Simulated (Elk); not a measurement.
# Ca3BiN (Pm-3m): optical spectra by all-electron TDDFT kernels and BSE, part 2 of 2

Can a cheap TDDFT kernel stand in for the Bethe-Salpeter equation in Ca3BiN (Pm-3m)?

Elk 11.2.3 (patched build); PBEsol with a scissors shift, linear response and BSE, all-electron APW+lo. Known limits of the many-body steps: not at the basis limit; bindings not settled in the k mesh.

So far. Step 8 (Adiabatic LDA kernel): ε(0) = 11.44, tallest peak 13.0 at 4.97 eV. Step 10 (BSE): ε(0) = 10.94, tallest peak 12.4 at 3.16 eV; lowest state 1.064 eV.

**11. BSE, triplet (no exchange term)**

Level of this step: Bethe-Salpeter equation on PBEsol with a scissors shift, all-electron APW+lo (Elk).

elk.in

```
tasks
  185
  186
  187

xctype
  22

rgkmax
  8.5

gmaxvr
  18.0

lmaxapw
  10

lmaxo
  8

nxlo
  2

lorbcnd
  .true.

autolinengy
  .true.

tshift
  .false.

ngridk
  4 4 4

vkloff
  0.05 0.15 0.25

nempty
  10

swidth
  0.00551

scissor
  0.02531

gmaxrf
  2.5

wplot
  200 100 0
  0.0 0.3688

optcomp
  1 1
  2 2
  3 3

nvbse
  4

ncbse
  4

hxbse
  .false.

sppath
  './'

avec
  9.2377371876 0.0000000000 0.0000000000
  0.0000000000 9.2377371876 0.0000000000
  0.0000000000 0.0000000000 9.2377371876

atoms
  3
  'Ca.in'
  3
  0.0000000000 0.5000000000 0.5000000000
  0.5000000000 0.0000000000 0.5000000000
  0.5000000000 0.5000000000 0.0000000000
  'Bi.in'
  1
  0.0000000000 0.0000000000 0.0000000000
  'N.in'
  1
  0.5000000000 0.5000000000 0.5000000000
```

Started as:

```bash
> OMP_NUM_THREADS=4 elk > log
```

Numbers of over 12 decimals in the logs are rounded to 6 here.

The log of the run:

```text
┌─────────────────────────────────┐
│ Elk code version 11.2.3 started │
└─────────────────────────────────┘

Info(readinput): the functional depends on the density's gradient
 muffin-tin radial points multiplied by    2.00000
 (not where nrmtscf is given)

┌────────────────────┐
│ Current task : 185 │
└────────────────────┘

Info(writehmlbse): setting up BSE Hamiltonian matrix
Info(hmldbse): 1 of 64 k-points
Info(hmldbse): 2 of 64 k-points
[... further progress lines ...]

Info(writehmlbse): BSE Hamiltonian matrix written to HMLBSE.OUT

┌────────────────────┐
│ Current task : 186 │
└────────────────────┘
Info(writeevbse): diagonalising the BSE Hamiltonian matrix

Info(writeevbse):
 BSE eigenvectors and eigenvalues written to EVBSE.OUT
 BSE eigenvalues written to EIGVAL_BSE.OUT

┌────────────────────┐
│ Current task : 187 │
└────────────────────┘

Info(dielectric_bse):
 dielectric tensor written to EPSILON_BSE_ij.OUT
 for components
  i = 1, j = 1
  i = 2, j = 2
  i = 3, j = 3

┌──────────────────┐
│ Elk code stopped │
└──────────────────┘
```

It took 4.6 min on 4 threads of Arm Neoverse V1, shared host; peak memory 0.42 GiB; 19 min of CPU time.

The lowest triplet lies at 1.054 eV; without spin-orbit coupling triplets are dark, so no spectrum is read.

**12. BSE, no direct term**

Edit elk.in of step 11 so:

```diff
@@ -65,3 +65,3 @@
 
-hxbse
+hdbse
   .false.
```

Started as:

```bash
> OMP_NUM_THREADS=4 elk > log
```

The log of the run:

```text
┌─────────────────────────────────┐
│ Elk code version 11.2.3 started │
└─────────────────────────────────┘

Info(readinput): the functional depends on the density's gradient
 muffin-tin radial points multiplied by    2.00000
 (not where nrmtscf is given)

┌────────────────────┐
│ Current task : 185 │
└────────────────────┘

Info(writehmlbse): setting up BSE Hamiltonian matrix
Info(hmlxbse): 1 of 64 k-points
Info(hmlxbse): 2 of 64 k-points
[... further progress lines ...]

Info(writehmlbse): BSE Hamiltonian matrix written to HMLBSE.OUT

┌────────────────────┐
│ Current task : 186 │
└────────────────────┘
Info(writeevbse): diagonalising the BSE Hamiltonian matrix

Info(writeevbse):
 BSE eigenvectors and eigenvalues written to EVBSE.OUT
 BSE eigenvalues written to EIGVAL_BSE.OUT

┌────────────────────┐
│ Current task : 187 │
└────────────────────┘

Info(dielectric_bse):
 dielectric tensor written to EPSILON_BSE_ij.OUT
 for components
  i = 1, j = 1
  i = 2, j = 2
  i = 3, j = 3

┌──────────────────┐
│ Elk code stopped │
└──────────────────┘
```

Run time: 65 s. Hardware: 4 threads; peak memory 0.44 GiB.

ε(0) = 9.25, tallest peak 12.9 at 5.07 eV; lowest state 1.237 eV.

**13. BSE, fewer transitions**

Edit elk.in of step 12 so:

```diff
@@ -60,9 +60,6 @@
 nvbse
-  4
+  3
 
 ncbse
-  4
-
-hdbse
-  .false.
+  3
```

Started as:

```bash
> OMP_NUM_THREADS=4 elk > log
```

The log of the run:

```text
┌─────────────────────────────────┐
│ Elk code version 11.2.3 started │
└─────────────────────────────────┘

Info(readinput): the functional depends on the density's gradient
 muffin-tin radial points multiplied by    2.00000
 (not where nrmtscf is given)

┌────────────────────┐
│ Current task : 185 │
└────────────────────┘

Info(writehmlbse): setting up BSE Hamiltonian matrix
Info(hmlxbse): 1 of 64 k-points
Info(hmlxbse): 2 of 64 k-points
[... further progress lines ...]

Info(writehmlbse): BSE Hamiltonian matrix written to HMLBSE.OUT

┌────────────────────┐
│ Current task : 186 │
└────────────────────┘
Info(writeevbse): diagonalising the BSE Hamiltonian matrix

Info(writeevbse):
 BSE eigenvectors and eigenvalues written to EVBSE.OUT
 BSE eigenvalues written to EIGVAL_BSE.OUT

┌────────────────────┐
│ Current task : 187 │
└────────────────────┘

Info(dielectric_bse):
 dielectric tensor written to EPSILON_BSE_ij.OUT
 for components
  i = 1, j = 1
  i = 2, j = 2
  i = 3, j = 3

┌──────────────────┐
│ Elk code stopped │
└──────────────────┘
```

The job ended after 4 min (4 threads; peak memory 0.42 GiB; 18 min of CPU time).

ε(0) = 9.57, tallest peak 10.3 at 3.16 eV; lowest state 1.064 eV.

**14. BSE, beyond Tamm-Dancoff**

Edit elk.in of step 13 so:

```diff
@@ -60,6 +60,9 @@
 nvbse
-  3
+  4
 
 ncbse
-  3
+  4
+
+bsefull
+  .true.
```

Started as:

```bash
> OMP_NUM_THREADS=4 elk > log
```

The log of the run:

```text
┌─────────────────────────────────┐
│ Elk code version 11.2.3 started │
└─────────────────────────────────┘

Info(readinput): the functional depends on the density's gradient
 muffin-tin radial points multiplied by    2.00000
 (not where nrmtscf is given)

┌────────────────────┐
│ Current task : 185 │
└────────────────────┘

Info(writehmlbse): setting up BSE Hamiltonian matrix
Info(hmlxbse): 1 of 64 k-points
Info(hmlxbse): 2 of 64 k-points
[... further progress lines ...]

Info(writehmlbse): BSE Hamiltonian matrix written to HMLBSE.OUT

┌────────────────────┐
│ Current task : 186 │
└────────────────────┘
Info(writeevbse): diagonalising the BSE Hamiltonian matrix

Info(writeevbse):
 BSE eigenvectors and eigenvalues written to EVBSE.OUT
 BSE eigenvalues written to EIGVAL_BSE.OUT

┌────────────────────┐
│ Current task : 187 │
└────────────────────┘

Info(dielectric_bse):
 dielectric tensor written to EPSILON_BSE_ij.OUT
 for components
  i = 1, j = 1
  i = 2, j = 2
  i = 3, j = 3

┌──────────────────┐
│ Elk code stopped │
└──────────────────┘
```

Run time: 10 min. Hardware: 4 threads; peak memory 0.49 GiB; 40 min of CPU time.

ε(0) = 10.95, tallest peak 12.4 at 3.16 eV; lowest state 1.064 eV.

**15. BSE, another G cutoff than the screening file's**

Edit elk.in of step 14 so:

```diff
@@ -48,3 +48,3 @@
 gmaxrf
-  2.5
+  3.5
 
@@ -64,5 +64,2 @@
   4
-
-bsefull
-  .true.
```

Started as:

```bash
> OMP_NUM_THREADS=4 elk > log
```

The log of the run:

```text
┌─────────────────────────────────┐
│ Elk code version 11.2.3 started │
└─────────────────────────────────┘

Info(readinput): the functional depends on the density's gradient
 muffin-tin radial points multiplied by    2.00000
 (not where nrmtscf is given)

┌────────────────────┐
│ Current task : 185 │
└────────────────────┘

Info(writehmlbse): setting up BSE Hamiltonian matrix
Info(hmlxbse): 1 of 64 k-points
Info(hmlxbse): 2 of 64 k-points
[... further progress lines ...]

Error(getcfgq): the file is not of this copy's label : EPSINV.OUT
 make it anew with this program

Program received signal SIGSEGV: Segmentation fault - invalid memory reference.

Backtrace for this error:
```

Elapsed: 61 s, on 4 threads; peak memory 0.45 GiB.

The run stopped with an error after 61 s.

The program's words: Error(getcfgq): the file is not of this copy's label : EPSINV.OUT make it anew with this program Program received signal SIGSEGV: Segmentation fault - invalid memory reference.

The fault put into this input: another G cutoff than the screening file's.

**16. The spectra together**

All on the shifted 4×4×4 mesh, broadened by 0.15 eV. Times are wall times on 4 threads of Arm Neoverse V1, shared host, good to a factor of about two. BSE times leave out the screening step.

```csv
level,ε(0),tallest peak (eV),height,lowest state (eV),binding (eV),time
independent particles,12.20,4.82,14.9,-,-,8.1 s
RPA with local fields,11.30,5.02,12.8,-,-,68 s
bootstrap kernel,12.09,4.97,12.5,-,-,68 s
adiabatic LDA kernel,11.44,4.97,13.0,-,-,76 s
BSE,10.94,3.16,12.4,1.064,0.167,5.6 min
"BSE, triplet (no exchange term)",-,-,-,1.054,0.176,4.6 min
"BSE, no direct term",9.25,5.07,12.9,1.237,-0.006,65 s
"BSE, fewer transitions",9.57,3.16,10.3,1.064,0.167,4 min
"BSE, beyond Tamm-Dancoff",10.95,3.16,12.4,1.064,0.167,10 min
```

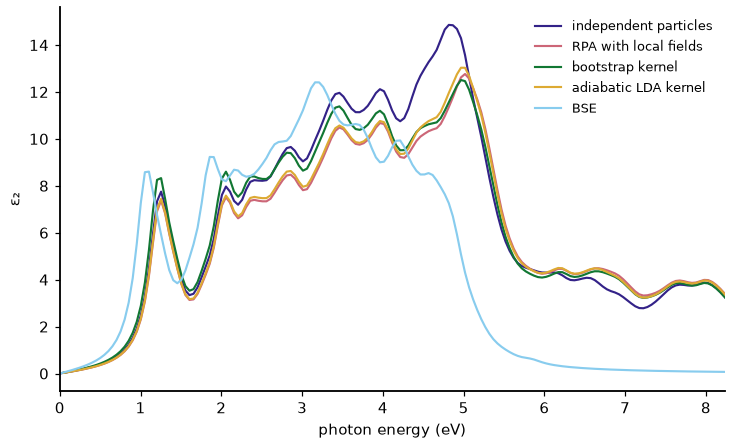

ε₂ at each level.

**17. Summary of results**

```json
{"PBEsol gap": "0.35 eV", "TB09 gap": "1.03 eV (loop not fully converged; the shift rests on it)", "lowest exciton, BSE": "1.06 eV (not settled in the k mesh)", "kernel nearest to BSE": "bootstrap kernel"}
```

Judged by the weight under ε₂ up to 1 eV above the direct gap, bootstrap kernel comes nearest to BSE (81 % of it); the others hold 75 % (independent particles), 71 % (adiabatic LDA kernel) and 70 % (RPA with local fields). BSE puts the lowest exciton at 1.06 eV, 0.17 eV under the least direct gap on this mesh; one mesh cell's Coulomb term is 0.19 eV, so the binding is not shown settled. Local fields lower ε(0) from 12.20 to 11.30. BSE gives 10.94 from its narrow window of bands, against 9.25 without the direct term. No kernel puts its tallest peak under the direct gap; smaller peaks under it are not judged by this test. The variant «triplet (no exchange term)» moves the lowest state by −0.009 eV. The variant «no direct term» moves the lowest state by +0.173 eV. The variant «fewer transitions» moves the lowest state by under 1 meV. The variant «beyond Tamm-Dancoff» moves the lowest state by under 1 meV. The mesh is coarse, so peak shapes are jagged and only trends between levels carry over. The shifted mesh breaks the symmetry, so axes that should agree can differ.

[Paths, hosts, dates, memory and timing lines, banners, echoed tables and standing remarks are left out of the program output.]

[Logs are printed without paths, hosts, clocks, repeated set-up lines and the standing remarks that a program may print on its own settings, such as how far it seeks lower states.]

[Runs of the session that timed out or met a known fault of the program may be left out.]

[Hosts, paths, dates, database ids (printed as entryN), source tags and the programs' standing remarks are cut or masked in the printed files.]
